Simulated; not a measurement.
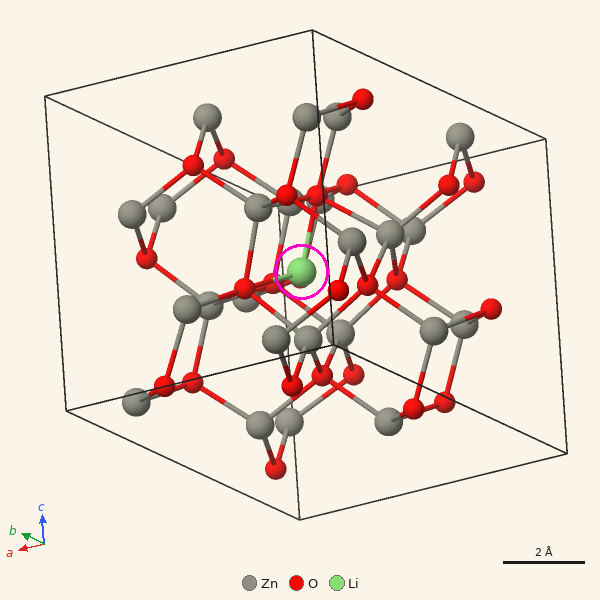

The figure gives a ball-and-stick picture of the atoms, viewed from a general direction. The supercell is drawn as a box. The host is ZnO, in a cell of 48 sites, and the cell carries a charge of +1. A ring marks the defect's site.

Question: Identify the point defect.

Answer: An interstitial lithium atom. It is bonded to three O in a trigonal pyramidal arrangement at about 1.9 Å.

The atoms were relaxed in the host's cell with the program, DFT PBE, scalar-relativistic, plane waves, PAW.

Time and hardware: a run of the PBE relaxation behind this (49 atoms in its input) took 56 s on 4 threads of Intel Xeon 6975P-C (Granite Rapids), with a peak memory of 3.4 GiB. The machine was shared, and the program was a development build.
